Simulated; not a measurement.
**BSiNH+ (quintet): correlated methods under varied settings**

Aim: run BSiNH+ (quintet) at one geometry under a spread of methods and options, and see what each costs and gives.

Program: an electronic-structure code, Gaussian basis. Level of theory: the settings change from run to run. These are calculated values, not measurements.

18 further runs of the same task are left out: 8 that didn't finish, 10 set aside as unsound or not needed. Runs told in other sessions of the task aren't counted.

### Step 1. What is computed

The geometry is a PBE0/def2-TZVP stationary point (not a proven minimum) of the parent state, kept for this charge and spin.

4 atoms, charge 1, spin multiplicity 5.

Atoms are counted from 1 here; the program's logs count them from 0.

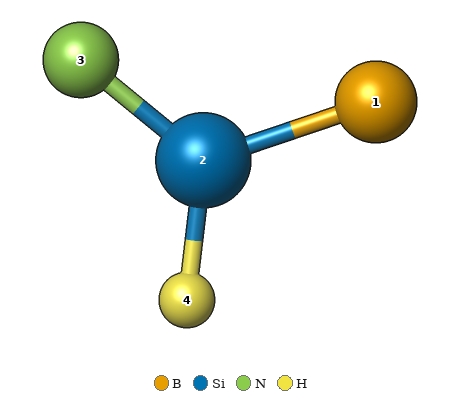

The geometry (boron amber, silicon blue, nitrogen green, hydrogen yellow); atoms are numbered from 1 in the order of the file.

### Step 2. CCSD on ROHF/cc-pVDZ

File in.yaml:

```yaml
crystal:
  periodic: [false, false, false]
  atoms:
    - {symbol: B, position_ang: [0.000000, -0.564500, 1.717940]}
    - {symbol: Si, position_ang: [0.000000, 0.370053, 0.040934]}
    - {symbol: N, position_ang: [0.000000, -0.439646, -1.417676]}
    - {symbol: H, position_ang: [0.000000, 1.852957, 0.133591]}
basis:
  gaussian: {orbitals: cc-pVDZ}
total_charge: 1
magnetization: {spin_polarized: false, initial_magnetization: 4}
correlation: {method: ccsd, electrons: valence, diis_vectors: 12}
scf: {lower_state_search: off}
```

Run with:

```
dft run in.yaml --threads 1 --pin off --events-out ev --progress --plain --max-ram 2393MiB
```

Log, cut to the lines that bear on the results:

```text
Functional definition: HF
  name "HF"
  cite "Fock, Z. Phys. 61, 126 (1930) doi:10.1007/BF01340294"
  parent pbe
[...]
496 factors; integrals over basis functions are off by at most 1.0e-3 eV
[...]
mean field -10017.74856880 eV, -368.1454696296 hartree, gradient 3.0e-6 eV, S^2 6.000000; 0 other end points of the search recorded, 0 dependent functions left out
7 core orbitals not correlated: weight in the atoms' cores, before any rotation towards them, 1.000 or more for the frozen orbitals, at most 0.000 for the correlated occupied ones
reference -10017.74856880 eV, -368.1454696296 hartree; 8, 4 occupied and 36, 40 virtual orbitals, 496 factors
second order -5.25156139 eV of doubles, -0.12306370 eV of singles
cycle   1  -6.18039278 eV  change   -8.0e-1 eV  update   7.7e-2
[...]
cycle  16  -6.56121912 eV  change    1.3e-6 eV  update   8.2e-6
Total energy: -10024.30978792 eV, -368.3865899850 hartree
Checks for a lower state left out: stability, starts, cluster_reference, orbital_swaps, neighbouring_geometries, increment
```

It took 0.87 s on 1 thread of Arm Neoverse V2, shared host.

From the report: correlation -6.5612 eV; T1 0.030; largest double amplitude 0.04.

### Step 3. HF (ROHF)/cc-pVDZ

Changes to in.yaml since step 2:

```diff
@@ -11,3 +11,5 @@
 magnetization: {spin_polarized: false, initial_magnetization: 4}
-correlation: {method: ccsd, electrons: valence, diis_vectors: 12}
-scf: {lower_state_search: off}
+hamiltonian: {xc: hf}
+accuracy: high
+scf: {lower_state_search: full}
+output: {orbitals: {seedname: orbitals}}
```

The command is unchanged.

Log, cut to the lines that bear on the results:

```text
Functional definition: HF
  name "HF"
  cite "Fock, Z. Phys. 61, 126 (1930) doi:10.1007/BF01340294"
  parent pbe
[...]
1109 factors; integrals over basis functions are off by at most 3.3e-9 eV
[...]
mean field -10017.74864475 eV, -368.1454724208 hartree, gradient 2.9e-8 eV, S^2 6.000000; 7 other end points of the search recorded, 0 dependent functions left out
reference -10017.74864475 eV, -368.1454724208 hartree; 15, 11 occupied and 36, 40 virtual orbitals, 1109 factors
Total energy: -10017.74864475 eV, -368.1454724208 hartree
```

Wall time 3.2 s (1 thread of Arm Neoverse V2, shared host).

### Step 4. BCCD(T) on ROHF/cc-pVDZ

Changes to in.yaml since step 3:

```diff
@@ -8,8 +8,5 @@
 basis:
-  gaussian: {orbitals: cc-pVDZ}
+  gaussian: {orbitals: cc-pVDZ, point_charges: [{charge: 1.00, position_ang: [4.948, 0.604, 0.186]}]}
 total_charge: 1
 magnetization: {spin_polarized: false, initial_magnetization: 4}
-hamiltonian: {xc: hf}
-accuracy: high
-scf: {lower_state_search: full}
-output: {orbitals: {seedname: orbitals}}
+correlation: {method: bccd_t, electrons: outside_noble_gas}
```

Launched as before.

Log, cut to the lines that bear on the results:

```text
Functional definition: HF
  name "HF"
  cite "Fock, Z. Phys. 61, 126 (1930) doi:10.1007/BF01340294"
  parent pbe
[...]
496 factors; integrals over basis functions are off by at most 1.0e-3 eV
[...]
mean field -10014.90157792 eV, -368.0408446444 hartree, gradient 2.4e-6 eV, S^2 6.000000; 13 other end points of the search recorded, 0 dependent functions left out
[...]
determinant -10014.90157792 eV, -368.0408446444 hartree, with singles and doubles -10021.47957289 eV, -368.2825815010 hartree
determinant -10014.04790949 eV, -368.0094729081 hartree, with singles and doubles -10020.50711434 eV, -368.2468443083 hartree
determinant -10013.75038811 eV, -367.9985391994 hartree, with singles and doubles -10020.56258786 eV, -368.2488829228 hartree
determinant -10013.10411388 eV, -367.9747890595 hartree, with singles and doubles -10019.88933251 eV, -368.2241412449 hartree
determinant -10013.02753756 eV, -367.9719749317 hartree, with singles and doubles -10019.62884221 eV, -368.2145684029 hartree
determinant -10012.34233897 eV, -367.9467943478 hartree, with singles and doubles -10019.35242531 eV, -368.2044102693 hartree
determinant -10012.07316350 eV, -367.9369023316 hartree, with singles and doubles -10018.53503884 eV, -368.1743718705 hartree
7 core orbitals not correlated: weight in the atoms' cores, before any rotation towards them, 1.000 or more for the frozen orbitals, at most 0.000 for the correlated occupied ones
reference -10014.90157792 eV, -368.0408446444 hartree; 8, 4 occupied and 36, 40 virtual orbitals, 496 factors
second order -5.27005640 eV of doubles, -0.12278307 eV of singles
cycle   1  -6.57501416 eV  change    3.0e-3 eV  update   8.4e-3
[...]
cycle  12  -6.57322538 eV  change    1.2e-6 eV  update   1.3e-5
perturbative correction -0.20151418 eV, -0.0074055097 hartree
Total energy: -10021.67631749 eV, -368.2898117315 hartree
```

Run time: 6 s. Hardware: 1 thread of Arm Neoverse V2, shared host.

From the report: correlation -6.7747 eV; largest double amplitude 0.04.

### Step 5. CCSDT(Q) on ROHF/STO-3G

Changes to in.yaml since step 4:

```diff
@@ -8,5 +8,7 @@
 basis:
-  gaussian: {orbitals: cc-pVDZ, point_charges: [{charge: 1.00, position_ang: [4.948, 0.604, 0.186]}]}
+  gaussian: {orbitals: STO-3G}
 total_charge: 1
 magnetization: {spin_polarized: false, initial_magnetization: 4}
-correlation: {method: bccd_t, electrons: outside_noble_gas}
+correlation: {method: ccsdt_q, electrons: outside_noble_gas}
+accuracy: high
+scf: {lower_state_search: full}
```

The command is unchanged.

Log, cut to the lines that bear on the results:

```text
Functional definition: HF
  name "HF"
  cite "Fock, Z. Phys. 61, 126 (1930) doi:10.1007/BF01340294"
  parent pbe
[...]
361 factors; integrals over basis functions are off by at most 1.1e-8 eV
[...]
mean field -9901.46543995 eV, -363.8721434639 hartree, gradient 2.9e-8 eV, S^2 6.000000; 20 other end points of the search recorded, 0 dependent functions left out
[...]
determinant -9901.46543995 eV, -363.8721434639 hartree, with singles and doubles -9903.85367243 eV, -363.9599093887 hartree
determinant -9900.73879256 eV, -363.8454396649 hartree, with singles and doubles -9902.89160677 eV, -363.9245541279 hartree
determinant -9899.92189912 eV, -363.8154193846 hartree, with singles and doubles -9902.90653376 eV, -363.9251026847 hartree
determinant -9899.43677141 eV, -363.7975912702 hartree, with singles and doubles -9902.38751859 eV, -363.9060292289 hartree
determinant -9898.63900456 eV, -363.7682738789 hartree, with singles and doubles -9900.95579121 eV, -363.8534142181 hartree
determinant -9898.00122052 eV, -363.7448357478 hartree, with singles and doubles -9900.99972162 eV, -363.8550286308 hartree
7 core orbitals not correlated: weight in the atoms' cores, before any rotation towards them, 0.999 or more for the frozen orbitals, at most 0.000 for the correlated occupied ones
reference -9901.46543995 eV, -363.8721434639 hartree; 8, 4 occupied and 5, 9 virtual orbitals, 361 factors
second order -1.51888186 eV of doubles, -0.03945411 eV of singles
cycle   1  -2.00833401 eV  change   -4.5e-1 eV  update   7.6e-2
[...]
cycle  56  -2.50558173 eV  change  -3.6e-10 eV  update   1.3e-9
perturbative correction -0.00493240 eV, -0.0001812623 hartree
Total energy: -9903.97595408 eV, -363.9644031564 hartree
```

Wall time 3.8 s (1 thread of Arm Neoverse V2, shared host).

From the report: correlation -2.5105 eV; T1 0.034; largest double amplitude 0.09.

### Step 6. CCSD(T) on UHF/STO-3G

Changes to in.yaml since step 5:

```diff
@@ -10,5 +10,4 @@
 total_charge: 1
-magnetization: {spin_polarized: false, initial_magnetization: 4}
-correlation: {method: ccsdt_q, electrons: outside_noble_gas}
-accuracy: high
-scf: {lower_state_search: full}
+magnetization: {spin_polarized: true, initial_magnetization: 4}
+hamiltonian: {pseudopotentials: {relativity: scalar}}
+correlation: {method: ccsd_t, electrons: valence}
```

Launched as before.

Log, cut to the lines that bear on the results:

```text
Functional definition: HF
  name "HF"
  cite "Fock, Z. Phys. 61, 126 (1930) doi:10.1007/BF01340294"
  parent pbe
[...]
236 factors; integrals over basis functions are off by at most 4.2e-5 eV
[...]
mean field -9914.87588723 eV, -364.3649683113 hartree, gradient 2.0e-6 eV, S^2 6.009320; 18 other end points of the search recorded, 0 dependent functions left out
determinant -9914.87588723 eV, -364.3649683113 hartree, with singles and doubles -9917.19250985 eV, -364.4501026224 hartree
determinant -9914.17220783 eV, -364.3391085704 hartree, with singles and doubles -9916.23072667 eV, -364.4147577426 hartree
determinant -9913.67037679 eV, -364.3206666199 hartree, with singles and doubles -9916.26868713 eV, -364.4161527638 hartree
determinant -9913.31972555 eV, -364.3077804247 hartree, with singles and doubles -9915.75605664 eV, -364.3973139405 hartree
determinant -9911.97544095 eV, -364.2583788765 hartree, with singles and doubles -9914.27966558 eV, -364.3430575698 hartree
determinant -9911.92274967 eV, -364.2564425080 hartree, with singles and doubles -9914.32111472 eV, -364.3445807977 hartree
7 core orbitals not correlated: weight in the atoms' cores, before any rotation towards them, 0.999 or more for the frozen orbitals, at most 0.000 for the correlated occupied ones
reference -9914.87588723 eV, -364.3649683113 hartree; 8, 4 occupied and 5, 9 virtual orbitals, 236 factors
second order -1.49676987 eV of doubles, -0.00000000 eV of singles
cycle   1  -2.31706538 eV  change   -4.4e-4 eV  update   2.5e-3
[...]
cycle  12  -2.31978900 eV  change   -6.4e-6 eV  update   7.9e-6
perturbative correction -0.06745814 eV, -0.0024790410 hartree
Total energy: -9917.26313437 eV, -364.4526980256 hartree
Relativity: scalar
```

Run time: 0.96 s. Hardware: 1 thread of Arm Neoverse V2, shared host.

From the report: ⟨S²⟩ of the determinant 6.009 (pure quintet: 6.00); correlation -2.3872 eV; T1 0.029; largest double amplitude 0.08.

### Step 7. HF (UHF)/cc-pVDZ

Changes to in.yaml since step 6:

```diff
@@ -8,6 +8,7 @@
 basis:
-  gaussian: {orbitals: STO-3G}
+  gaussian: {orbitals: cc-pVDZ}
 total_charge: 1
 magnetization: {spin_polarized: true, initial_magnetization: 4}
-hamiltonian: {pseudopotentials: {relativity: scalar}}
-correlation: {method: ccsd_t, electrons: valence}
+hamiltonian: {xc: hf}
+scf: {lower_state_search: off}
+output: {orbitals: {seedname: orbitals}}
```

The command is unchanged.

Log:

```text
Functional definition: HF
  name "HF"
  cite "Fock, Z. Phys. 61, 126 (1930) doi:10.1007/BF01340294"
  parent pbe
  exchange = exact_x
  correlation = 0
these checks for a lower state are left out or cut short: stability, starts, cluster_reference, orbital_swaps, neighbouring_geometries, increment
496 factors; integrals over basis functions are off by at most 1.0e-3 eV
mean field evaluation 1: about -10013.4577 eV, gradient 2.1e1 eV
mean field evaluation 2: about -10013.5681 eV, gradient 2.0e1 eV
mean field evaluation 4: about -10017.5414 eV, gradient 3.3e0 eV
mean field evaluation 8: about -10017.9108 eV, gradient 5.7e-1 eV
mean field evaluation 16: about -10017.9368 eV, gradient 1.1e-6 eV
mean field -10017.93680256 eV, -368.1523870925 hartree, gradient 2.4e-6 eV, S^2 6.013748; 0 other end points of the search recorded, 0 dependent functions left out
reference -10017.93680256 eV, -368.1523870925 hartree; 15, 11 occupied and 36, 40 virtual orbitals, 496 factors
Total energy: -10017.93680256 eV, -368.1523870925 hartree
Checks for a lower state left out: stability, starts, cluster_reference, orbital_swaps, neighbouring_geometries, increment
```

Run time: 0.3 s. Hardware: 1 thread of Arm Neoverse V2, shared host.

From the report: ⟨S²⟩ of the determinant 6.014 (pure quintet: 6.00).

### Step 8. BCCD(T) on ROHF/6-31G*

File in.yaml:

```yaml
crystal:
  periodic: [false, false, false]
  atoms:
    - {symbol: B, position_ang: [0.000000, -0.564500, 1.717940]}
    - {symbol: Si, position_ang: [0.000000, 0.370053, 0.040934]}
    - {symbol: N, position_ang: [0.000000, -0.439646, -1.417676]}
    - {symbol: H, position_ang: [0.000000, 1.852957, 0.133591]}
basis:
  gaussian: {orbitals: "6-31G*"}
total_charge: 1
magnetization: {spin_polarized: false, initial_magnetization: 4}
hamiltonian: {pseudopotentials: {relativity: scalar}}
correlation: {method: bccd_t, electrons: outside_noble_gas}
output: {forces: true}
```

The command is unchanged.

Log, cut to the lines that bear on the results:

```text
Functional definition: HF
  name "HF"
  cite "Fock, Z. Phys. 61, 126 (1930) doi:10.1007/BF01340294"
  parent pbe
[...]
474 factors; integrals over basis functions are off by at most 1.1e-3 eV
[...]
mean field -10032.93900009 eV, -368.7037076831 hartree, gradient 2.1e-6 eV, S^2 6.000000; 14 other end points of the search recorded, 0 dependent functions left out
[...]
determinant -10032.93900009 eV, -368.7037076831 hartree, with singles and doubles -10039.26639081 eV, -368.9362350030 hartree
determinant -10032.23345460 eV, -368.6777793645 hartree, with singles and doubles -10038.42946672 eV, -368.9054786101 hartree
determinant -10031.67374975 eV, -368.6572105907 hartree, with singles and doubles -10038.20975046 eV, -368.8974041866 hartree
determinant -10031.15356965 eV, -368.6380943247 hartree, with singles and doubles -10037.65774581 eV, -368.8771183898 hartree
[...]
reference -10032.93900009 eV, -368.7037076831 hartree; 8, 4 occupied and 36, 40 virtual orbitals, 474 factors
second order -5.09732832 eV of doubles, -0.11626776 eV of singles
cycle   1  -6.32513244 eV  change    2.3e-3 eV  update   8.2e-3
[...]
cycle  19  -6.32383507 eV  change    1.9e-7 eV  update   2.2e-7
perturbative correction -0.19397476 eV, -0.0071284409 hartree
[...]
Total energy: -10039.45680992 eV, -368.9432327764 hartree
Relativity: scalar
Atom 0 at     0.000000    -0.564500     1.717940 Å, force     0.000000    -0.284524     0.421873 eV/Å
Atom 1 at     0.000000     0.370053     0.040934 Å, force     0.000000     2.395790     3.678237 eV/Å
Atom 2 at     0.000000    -0.439646    -1.417676 Å, force    -0.000000    -2.059168    -3.923871 eV/Å
Atom 3 at     0.000000     1.852957     0.133591 Å, force    -0.000000    -0.052099    -0.176238 eV/Å
Dipole moment:     0.000000     0.195810     0.593881 e Å
```

It took 12 s on 1 thread of Arm Neoverse V2, shared host.

From the report: correlation -6.5178 eV; largest double amplitude 0.05.

### Step 9. CASCI(8,7)/STO-3G

File in.yaml:

```yaml
crystal:
  periodic: [false, false, false]
  atoms:
    - {symbol: B, position_ang: [0.000000, -0.564500, 1.717940]}
    - {symbol: Si, position_ang: [0.000000, 0.370053, 0.040934]}
    - {symbol: N, position_ang: [0.000000, -0.439646, -1.417676]}
    - {symbol: H, position_ang: [0.000000, 1.852957, 0.133591]}
basis:
  gaussian: {orbitals: STO-3G}
total_charge: 1
magnetization: {spin_polarized: false, initial_magnetization: 4}
correlation: {active_space: {window: {electrons: 8, orbitals: 7}, fixed_orbitals: true, states: [{multiplicity: 5, weights: [1, 1]}, {multiplicity: 7, weights: [1]}]}}
accuracy: high
```

Launched as before.

Log, cut to the lines that bear on the results:

```text
Functional definition: HF
  name "HF"
  cite "Fock, Z. Phys. 61, 126 (1930) doi:10.1007/BF01340294"
  parent pbe
[...]
361 factors; integrals over basis functions are off by at most 1.1e-8 eV
[...]
mean field -9901.46543995 eV, -363.8721434639 hartree, gradient 2.9e-8 eV, S^2 6.000000; 12 other end points of the search recorded, 0 dependent functions left out
reference -9901.46543995 eV, -363.8721434639 hartree; 15, 11 occupied and 5, 9 virtual orbitals, 361 factors
state -9901.54815805 eV, -363.8751832981 hartree
state -9900.52353785 eV, -363.8375292003 hartree
state -9893.76042519 eV, -363.5889893941 hartree
Total energy: -9898.61070703 eV, -363.7672339641 hartree
```

It took 0.3 s on 1 thread of Arm Neoverse V2, shared host.

From the report: 75 determinants; active occupations (of the averaged states) 1.99, 1.66, 1.01, 1.00, 1.00, 0.67, 0.67.

### Step 10. CCSDT(Q)/STO-3G

File in.yaml:

```yaml
crystal:
  periodic: [false, false, false]
  atoms:
    - {symbol: B, position_ang: [0.000000, -0.564500, 1.717940]}
    - {symbol: Si, position_ang: [0.000000, 0.370053, 0.040934]}
    - {symbol: N, position_ang: [0.000000, -0.439646, -1.417676]}
    - {symbol: H, position_ang: [0.000000, 1.852957, 0.133591]}
basis:
  gaussian: {orbitals: STO-3G}
total_charge: 1
magnetization: {spin_polarized: true, initial_magnetization: 4}
hamiltonian: {xc: {name: PBE}}
correlation: {method: ccsdt_q, electrons: outside_noble_gas}
output: {forces: true}
```

Same command.

Log, cut to the lines that bear on the results:

```text
Functional definition: PBE
  name "PBE"
  cite "Perdew, Burke & Ernzerhof, Phys. Rev. Lett. 77, 3865 (1996) doi:10.1103/PhysRevLett.77.3865"
  parent pbe
[...]
355 factors; integrals over basis functions are off by at most 2.5e-8 eV
[...]
mean field -9917.80679599 eV, -364.4726772218 hartree, gradient 4.2e-6 eV, S^2 6.001893; 11 other end points of the search recorded, 0 dependent functions left out
7 core orbitals not correlated: weight in the atoms' cores, before any rotation towards them, 0.999 or more for the frozen orbitals, at most 0.000 for the correlated occupied ones
reference -9900.65199278 eV, -363.8422498316 hartree; 8, 4 occupied and 5, 9 virtual orbitals, 355 factors
second order -2.04449977 eV of doubles, -0.47105094 eV of singles
cycle   1  -2.75027074 eV  change   -2.4e-1 eV  update   9.2e-2
[...]
cycle  33  -3.19999325 eV  change   -4.4e-7 eV  update   2.9e-7
perturbative correction -0.00629150 eV, -0.0002312085 hartree
[...]
Total energy: -9903.85827753 eV, -363.9600786231 hartree
Atom 0 at     0.000000    -0.564500     1.717940 Å, force    -0.000000    -0.012429     0.021922 eV/Å
Atom 1 at     0.000000     0.370053     0.040934 Å, force     0.000000     4.042325     7.184122 eV/Å
Atom 2 at     0.000000    -0.439646    -1.417676 Å, force     0.000000    -3.667469    -6.979551 eV/Å
Atom 3 at     0.000000     1.852957     0.133591 Å, force     0.000000    -0.362427    -0.226493 eV/Å
Dipole moment:     0.000000     0.141663     0.609999 e Å
```

Run time: 13 s. Hardware: 1 thread of Arm Neoverse V2, shared host.

From the report: ⟨S²⟩ of the determinant 6.002 (pure quintet: 6.00); correlation -3.2063 eV; T1 0.028; largest double amplitude 0.08. The orbitals are Kohn-Sham ones, so correlation energy and T1 don't compare with those on Hartree-Fock orbitals.

### Step 11. All runs side by side

Where basis and cores are those of an earlier UCCSDT(Q)/cc-pVDZ run (-10024.5656 eV), and the records show the same count of frozen orbitals and kind of state, the miss against it is given; a blank cell means that this couldn't be shown.

| level | correlated | functions | energy (eV) | from UCCSDT(Q) (meV) | time |
| --- | --- | --- | --- | --- | --- |
| CCSD on ROHF/cc-pVDZ | valence | 51 | -10024.3098 | 255.8 | 0.87 s |
| HF (ROHF)/cc-pVDZ |  | 51 | -10017.7486 | 6817.0 | 3.2 s |
| BCCD(T) on ROHF/cc-pVDZ (beside a point charge) | outside noble gas | 51 | -10021.6763 |  | 6 s |
| CCSDT(Q) on ROHF/STO-3G | outside noble gas | 20 | -9903.9760 |  | 3.8 s |
| CCSD(T) on UHF/STO-3G (relativity set) | valence | 20 | -9917.2631 |  | 0.96 s |
| HF (UHF)/cc-pVDZ |  | 51 | -10017.9368 | 6628.8 | 0.3 s |
| BCCD(T) on ROHF/6-31G* (relativity set) | outside noble gas | 51 | -10039.4568 |  | 12 s |
| CASCI(8,7)/STO-3G (mean of several states) |  | 20 | -9898.6107 |  | 0.3 s |
| CCSDT(Q)/STO-3G (on PBE orbitals) | outside noble gas | 20 | -9903.8583 |  | 13 s |

### Step 12. Summary of results

| quantity | value |
| --- | --- |
| runs | 9 |
| quickest | HF (UHF)/cc-pVDZ, 0.3 s |
| slowest | CCSDT(Q)/STO-3G (on PBE orbitals), 13 s |

Total energies in different bases, with other cores or another treatment of relativity can't be set against each other. CCSDT(Q)/STO-3G (on PBE orbitals) took 43 times as long as HF (UHF)/cc-pVDZ; the jobs differ in more than the method. Hartree-Fock, CASSCF and CASCI lack dynamic correlation by design.
